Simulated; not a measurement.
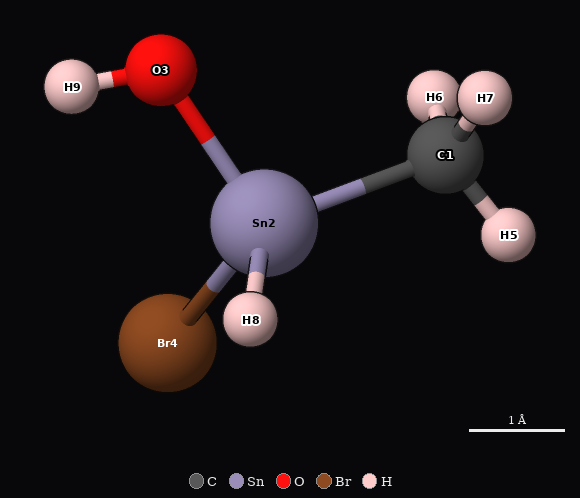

*The input geometry (ball-and-stick view, seen at a tilt; atoms are numbered from 1 in the order of the input). Sticks mark near contacts.*

Bond lengths as drawn: Br–Sn 2.49 Å, C–H 1.09 Å, C–Sn 2.11 Å, H–O 0.96 Å, H–Sn 1.71 Å and O–Sn 1.96 Å.

**CH$_{5}$BrOSn: molecular dynamics (part 1 of 2)**

System: CH$_{5}$BrOSn, SMILES [CH3][SnH]([OH])[Br].
Method: RKS BLYP/def2-SVP.

The geometry comes from this level: PBE0-D4/def2-TZVP. Figures and captions count atoms from 1; the log counts them from 0 in places.

### The input
```yaml
crystal:
  periodic: [false, false, false]
  atoms:
    - {symbol: C, position_ang: [0.365817, 1.204804, -0.778557]}
    - {symbol: Sn, position_ang: [-0.080748, -0.712345, -0.005395]}
    - {symbol: O, position_ang: [0.345730, -0.595998, 1.902307]}
    - {symbol: Br, position_ang: [-2.531438, -1.123653, -0.163546]}
    - {symbol: H, position_ang: [0.105875, 1.250019, -1.835242]}
    - {symbol: H, position_ang: [-0.217095, 1.939442, -0.224797]}
    - {symbol: H, position_ang: [1.428941, 1.408113, -0.650022]}
    - {symbol: H, position_ang: [0.666760, -2.088729, -0.683269]}
    - {symbol: H, position_ang: [0.004656, -1.327953, 2.421520]}
basis:
  gaussian: {orbitals: def2-SVP}
hamiltonian: {xc: {name: BLYP}}
md: {timestep: 1 fs, n_steps: 30, ensemble: nvt_nose_hoover, temperature: 1500, initial_velocities: maxwell_boltzmann, seed: 848}
```

Machine: 4 threads of Intel Xeon, 15 GiB of memory available, shared host.

Launch command:
```bash
dft run in.yaml --threads 4 --pin off --events-out ev --progress --plain --max-ram 10444MiB
```

### The program's output
```
Functional definition: BLYP
  name "BLYP"
  cite "Becke, Phys. Rev. A 38, 3098 (1988) doi:10.1103/PhysRevA.38.3098"
  cite "Lee, Yang & Parr, Phys. Rev. B 37, 785 (1988) doi:10.1103/PhysRevB.37.785"
  parameter beta = 0.0042
  parameter a = 0.04918
  parameter b = 0.132
  parameter c = 0.2533
  parameter d = 0.349
  exchange = b88_x(beta = beta)
  correlation = lyp_c(a = a, b = b, c = c, d = d)
1227 factors; their error is unknown
mean field evaluation 1: about -79017.2281 eV, gradient 8.2e1 eV
mean field evaluation 2: about -78913.2738 eV, gradient 2.0e2 eV
mean field evaluation 4: about -79030.8278 eV, gradient 1.9e1 eV
mean field evaluation 8: about -79031.6829 eV, gradient 2.3e-1 eV
mean field evaluation 16: about -79031.6121 eV, gradient 8.4e-4 eV
mean field -79031.61205360 eV, -2904.3581734190 hartree, gradient 6.2e-5 eV, S^2 0.000000; 0 other end points of the search recorded, 0 dependent functions left out
the calculation of the forces begins
reference -79031.61241435 eV, -2904.3581866766 hartree; 38, 38 occupied and 73, 73 virtual orbitals, 1227 factors
md step     0: t =     0.00 fs  T =  1500.0 K  F+E_penalty+E_count = -79031.61205360 eV  E_kin = 1.357230 eV  conserved = -79030.25482361 eV  (28 SCF iters)
these checks for a lower state are left out or cut short: starts, cluster_reference, orbital_swaps, neighbouring_geometries, increment
1227 factors; their error is unknown
mean field -79031.47680737 eV, -2904.3532032119 hartree, gradient 2.0e-5 eV, S^2 0.000000; 0 other end points of the search recorded, 0 dependent functions left out
the calculation of the forces begins
reference -79031.47716727 eV, -2904.3532164378 hartree; 38, 38 occupied and 73, 73 virtual orbitals, 1227 factors
md step     1: t =     1.00 fs  T =  1362.1 K  F+E_penalty+E_count = -79031.47680737 eV  E_kin = 1.232441 eV  conserved = -79030.24436897 eV  (30 SCF iters)
[... from here on the SCF iterations and repeated set-up lines of each step are left out, up to the last step ...]
md step     2: t =     2.00 fs  T =  1136.7 K  F+E_penalty+E_count = -79031.25575710 eV  E_kin = 1.028498 eV  conserved = -79030.22728592 eV  (30 SCF iters)
md step     3: t =     3.00 fs  T =  1054.5 K  F+E_penalty+E_count = -79031.18622977 eV  E_kin = 0.954165 eV  conserved = -79030.23215938 eV  (30 SCF iters)
md step     4: t =     4.00 fs  T =  1082.2 K  F+E_penalty+E_count = -79031.21947146 eV  E_kin = 0.979188 eV  conserved = -79030.24049942 eV  (29 SCF iters)
md step     5: t =     5.00 fs  T =  1089.5 K  F+E_penalty+E_count = -79031.22582570 eV  E_kin = 0.985821 eV  conserved = -79030.24039916 eV  (29 SCF iters)
md step     6: t =     6.00 fs  T =  1042.9 K  F+E_penalty+E_count = -79031.18321222 eV  E_kin = 0.943598 eV  conserved = -79030.24023812 eV  (29 SCF iters)
md step     7: t =     7.00 fs  T =   943.6 K  F+E_penalty+E_count = -79031.09217589 eV  E_kin = 0.853828 eV  conserved = -79030.23924001 eV  (29 SCF iters)
md step     8: t =     8.00 fs  T =   827.6 K  F+E_penalty+E_count = -79030.97976145 eV  E_kin = 0.748857 eV  conserved = -79030.23209552 eV  (30 SCF iters)
md step     9: t =     9.00 fs  T =   803.6 K  F+E_penalty+E_count = -79030.95322187 eV  E_kin = 0.727157 eV  conserved = -79030.22759711 eV  (29 SCF iters)
md step    10: t =    10.00 fs  T =   915.5 K  F+E_penalty+E_count = -79031.06566894 eV  E_kin = 0.828349 eV  conserved = -79030.23928371 eV  (29 SCF iters)
md step    11: t =    11.00 fs  T =   996.6 K  F+E_penalty+E_count = -79031.15143535 eV  E_kin = 0.901743 eV  conserved = -79030.25220486 eV  (29 SCF iters)
md step    12: t =    12.00 fs  T =   887.9 K  F+E_penalty+E_count = -79031.04275268 eV  E_kin = 0.803410 eV  conserved = -79030.24245377 eV  (29 SCF iters)
md step    13: t =    13.00 fs  T =   738.2 K  F+E_penalty+E_count = -79030.88902206 eV  E_kin = 0.667965 eV  conserved = -79030.22474615 eV  (29 SCF iters)
md step    14: t =    14.00 fs  T =   774.5 K  F+E_penalty+E_count = -79030.92915003 eV  E_kin = 0.700752 eV  conserved = -79030.23269406 eV  (29 SCF iters)
md step    15: t =    15.00 fs  T =   921.7 K  F+E_penalty+E_count = -79031.07116736 eV  E_kin = 0.833980 eV  conserved = -79030.24223914 eV  (29 SCF iters)
md step    16: t =    16.00 fs  T =  1019.2 K  F+E_penalty+E_count = -79031.15859391 eV  E_kin = 0.922166 eV  conserved = -79030.24241356 eV  (29 SCF iters)
md step    17: t =    17.00 fs  T =  1022.6 K  F+E_penalty+E_count = -79031.16037875 eV  E_kin = 0.925271 eV  conserved = -79030.24213706 eV  (30 SCF iters)
md step    18: t =    18.00 fs  T =   937.4 K  F+E_penalty+E_count = -79031.07923024 eV  E_kin = 0.848201 eV  conserved = -79030.23911830 eV  (30 SCF iters)
md step    19: t =    19.00 fs  T =   828.3 K  F+E_penalty+E_count = -79030.97070179 eV  E_kin = 0.749453 eV  conserved = -79030.23035556 eV  (31 SCF iters)
md step    20: t =    20.00 fs  T =   820.8 K  F+E_penalty+E_count = -79030.96136791 eV  E_kin = 0.742636 eV  conserved = -79030.22885661 eV  (30 SCF iters)
md step    21: t =    21.00 fs  T =   924.0 K  F+E_penalty+E_count = -79031.06717088 eV  E_kin = 0.836041 eV  conserved = -79030.24240462 eV  (30 SCF iters)
md step    22: t =    22.00 fs  T =   954.6 K  F+E_penalty+E_count = -79031.10323823 eV  E_kin = 0.863785 eV  conserved = -79030.25203524 eV  (29 SCF iters)
md step    23: t =    23.00 fs  T =   804.9 K  F+E_penalty+E_count = -79030.95320661 eV  E_kin = 0.728293 eV  conserved = -79030.23878107 eV  (30 SCF iters)
md step    24: t =    24.00 fs  T =   679.6 K  F+E_penalty+E_count = -79030.82197696 eV  E_kin = 0.614887 eV  conserved = -79030.22210577 eV  (31 SCF iters)
md step    25: t =    25.00 fs  T =   779.5 K  F+E_penalty+E_count = -79030.92651445 eV  E_kin = 0.705321 eV  conserved = -79030.23741277 eV  (31 SCF iters)
md step    26: t =    26.00 fs  T =   924.7 K  F+E_penalty+E_count = -79031.06824840 eV  E_kin = 0.836694 eV  conserved = -79030.24925789 eV  (32 SCF iters)
md step    27: t =    27.00 fs  T =   910.4 K  F+E_penalty+E_count = -79031.04876608 eV  E_kin = 0.823756 eV  conserved = -79030.24437854 eV  (32 SCF iters)
md step    28: t =    28.00 fs  T =   766.9 K  F+E_penalty+E_count = -79030.90968750 eV  E_kin = 0.693913 eV  conserved = -79030.23672994 eV  (32 SCF iters)
md step    29: t =    29.00 fs  T =   609.9 K  F+E_penalty+E_count = -79030.76185453 eV  E_kin = 0.551841 eV  conserved = -79030.23233428 eV  (32 SCF iters)
these checks for a lower state are left out or cut short: starts, cluster_reference, orbital_swaps, neighbouring_geometries, increment
1227 factors; their error is unknown
mean field -79030.68398917 eV, -2904.3240676803 hartree, gradient 2.2e-5 eV, S^2 0.000000; 0 other end points of the search recorded, 0 dependent functions left out
the calculation of the forces begins
reference -79030.68435555 eV, -2904.3240811447 hartree; 38, 38 occupied and 73, 73 virtual orbitals, 1227 factors
1227 factors; their error is unknown
mean field evaluation 256: about -79030.3683 eV, gradient 9.7e0 eV
mean field -79030.68398917 eV, -2904.3240676803 hartree, gradient 2.2e-5 eV, S^2 0.000000; 1 other end points of the search recorded, 0 dependent functions left out
the calculation of the forces begins
reference -79030.68435555 eV, -2904.3240811447 hartree; 38, 38 occupied and 73, 73 virtual orbitals, 1227 factors
md step    30: t =    30.00 fs  T =   529.8 K  F+E_penalty+E_count = -79030.68398917 eV  E_kin = 0.479356 eV  conserved = -79030.22814860 eV  (31 SCF iters)
```

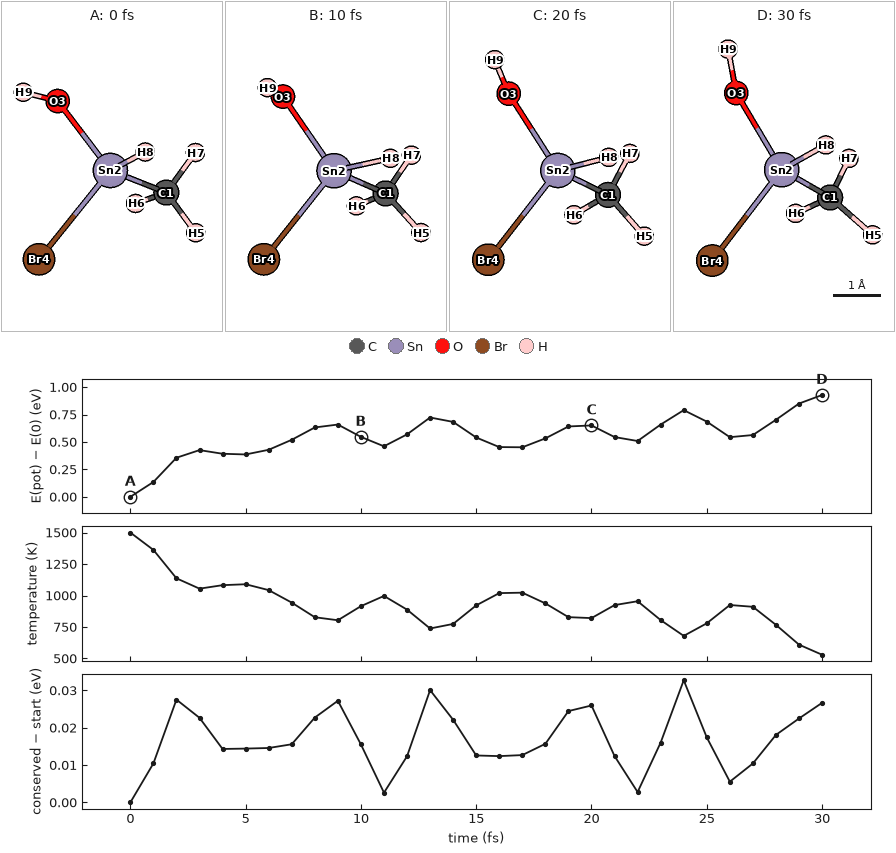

*Frames of the molecular dynamics (ball-and-stick, seen at a tilt) above the curves, on which the letters mark them.*

The trajectory kept here has 31 frames over 30 fs. The temperature starts at 1500 K, ranges from 530 to 1500 K and averages 840 K over the second half. The potential energy ends 0.928 eV above its first value. The conserved quantity stays within 0.033 eV. After an unweighted best fit of the last frame on the first, the root-mean-square displacement is 0.41 Å, and H9 has moved furthest (0.83 Å).

```
Total energy: -79030.68435555 eV, -2904.3240811447 hartree
Atom 0 at     0.174129     1.333669    -0.632672 Å, force    -0.726536    -1.314104    -3.637538 eV/Å
Atom 1 at    -0.088300    -0.792329    -0.003279 Å, force     2.459484     0.286836     1.113218 eV/Å
Atom 2 at     0.557457    -0.388884     1.980214 Å, force    -1.049067     0.524137    -1.434376 eV/Å
Atom 3 at    -2.543130    -1.077226    -0.211394 Å, force    -0.815610    -0.332884     0.071104 eV/Å
Atom 4 at     0.145302     1.408615    -1.868835 Å, force    -0.194302    -0.007942     2.968747 eV/Å
Atom 5 at    -0.545651     1.935678    -0.107928 Å, force    -1.320844     0.360041     0.066897 eV/Å
Atom 6 at     1.084690     1.720665    -0.282922 Å, force     2.238019     0.326042     0.515899 eV/Å
Atom 7 at     0.885988    -2.222631    -0.793610 Å, force    -0.763659     0.973753     0.547637 eV/Å
Atom 8 at     1.158528    -0.744928     2.650345 Å, force     0.172515    -0.815879    -0.211588 eV/Å
Dipole moment:     0.410425     0.007318    -0.165506 e Å
```

### Trajectory as extended XYZ (Å, eV, eV/Å), 22 of the 31 frames kept, from step=0 to step=30
```
9
Properties=species:S:1:pos:R:3:forces:R:3 step=0 time_fs=0.0 energy=-79031.61205 temperature=1500.0
C     0.3658    1.2048   -0.7786    0.0814   0.1848  -0.0825
Sn   -0.0807   -0.7123   -0.0054    0.1047  -0.3398  -0.6402
O     0.3457   -0.5960    1.9023    0.6325   0.7766   0.7785
Br   -2.5314   -1.1237   -0.1635   -0.8597  -0.1411  -0.0985
H     0.1059    1.2500   -1.8352   -0.1272   0.0345  -0.5420
H    -0.2171    1.9394   -0.2248   -0.2998   0.3762   0.2773
H     1.4289    1.4081   -0.6500    0.5456   0.1176   0.0543
H     0.6668   -2.0887   -0.6833    0.2180  -0.3458  -0.2108
H     0.0047   -1.3280    2.4215   -0.2955  -0.6631   0.4639
9
Properties=species:S:1:pos:R:3:forces:R:3 step=1 time_fs=1.0 energy=-79031.47681 temperature=1362.1
C     0.3523    1.1966   -0.7763    1.6097   1.2022   2.7583
Sn   -0.0821   -0.7157   -0.0058   -0.0347   0.2704  -0.2576
O     0.3547   -0.5806    1.9096    0.5199   0.6891   0.5288
Br   -2.5300   -1.1215   -0.1651   -0.8841  -0.1667  -0.0841
H     0.1285    1.2436   -1.7849   -0.6777   0.1955  -2.7328
H    -0.2208    1.9631   -0.1995    0.0497  -0.2855  -0.2528
H     1.4541    1.4436   -0.6281   -0.8104  -0.3174  -0.1271
H     0.6628   -2.0285   -0.7064    0.4848  -0.8791  -0.4302
H     0.0285   -1.3559    2.3717   -0.2574  -0.7085   0.5977
9
Properties=species:S:1:pos:R:3:forces:R:3 step=3 time_fs=3.0 energy=-79031.18623 temperature=1054.5
C     0.3298    1.1839   -0.7637    2.4967   2.5861   3.7820
Sn   -0.0848   -0.7225   -0.0066   -0.1788   1.0457   0.3632
O     0.3733   -0.5489    1.9253   -0.2016  -1.0167   0.6829
Br   -2.5275   -1.1174   -0.1682   -0.9256  -0.2170  -0.0585
H     0.1518    1.2375   -1.7747   -0.7431   0.3354  -3.0287
H    -0.2248    1.9975   -0.1602    0.2974  -1.0383  -0.8968
H     1.4735    1.5021   -0.5892   -1.9141  -0.8966  -0.3332
H     0.6711   -1.9374   -0.7668    0.8318  -1.5056  -0.7322
H     0.0714   -1.4265    2.2873    0.3374   0.7071   0.2212
9
Properties=species:S:1:pos:R:3:forces:R:3 step=4 time_fs=4.0 energy=-79031.21947 temperature=1082.2
C     0.3216    1.1804   -0.7525    2.1660   2.8682   1.5513
Sn   -0.0861   -0.7257   -0.0069   -0.0593   1.0469   0.4533
O     0.3826   -0.5337    1.9337   -0.4613  -1.8276   0.5961
Br   -2.5265   -1.1153   -0.1698   -0.9414  -0.2417  -0.0474
H     0.1518    1.2393   -1.8177   -0.3770   0.2401  -0.8128
H    -0.2227    2.0010   -0.1524    0.1616  -1.0300  -0.9153
H     1.4572    1.5195   -0.5742   -1.8159  -1.0028  -0.3496
H     0.6866   -1.9125   -0.8071    0.7816  -1.4219  -0.6686
H     0.0962   -1.4557    2.2493    0.5456   1.3690   0.1930
9
Properties=species:S:1:pos:R:3:forces:R:3 step=6 time_fs=6.0 energy=-79031.18321 temperature=1042.9
C     0.3099    1.1802   -0.7282    1.0452   2.1661  -2.1587
Sn   -0.0888   -0.7319   -0.0076    0.5205   0.5726   0.1612
O     0.4002   -0.5068    1.9515   -0.5361  -2.2183  -0.0423
Br   -2.5246   -1.1113   -0.1730   -0.9673  -0.2901  -0.0280
H     0.1437    1.2487   -1.9090    0.0407   0.0489   2.1908
H    -0.2166    1.9809   -0.1613   -0.5513  -0.2961  -0.3958
H     1.3771    1.5260   -0.5539   -0.3885  -0.7643  -0.2036
H     0.7382   -1.9006   -0.9046    0.2935  -0.6987  -0.1158
H     0.1620   -1.4720    2.1801    0.5431   1.4800   0.5922
```

The run behind this (9 atoms in its input) took 23 s of wall time on 4 threads of Intel Xeon Platinum 8488C. The machine was shared, so the time is rough. The program was a development build.
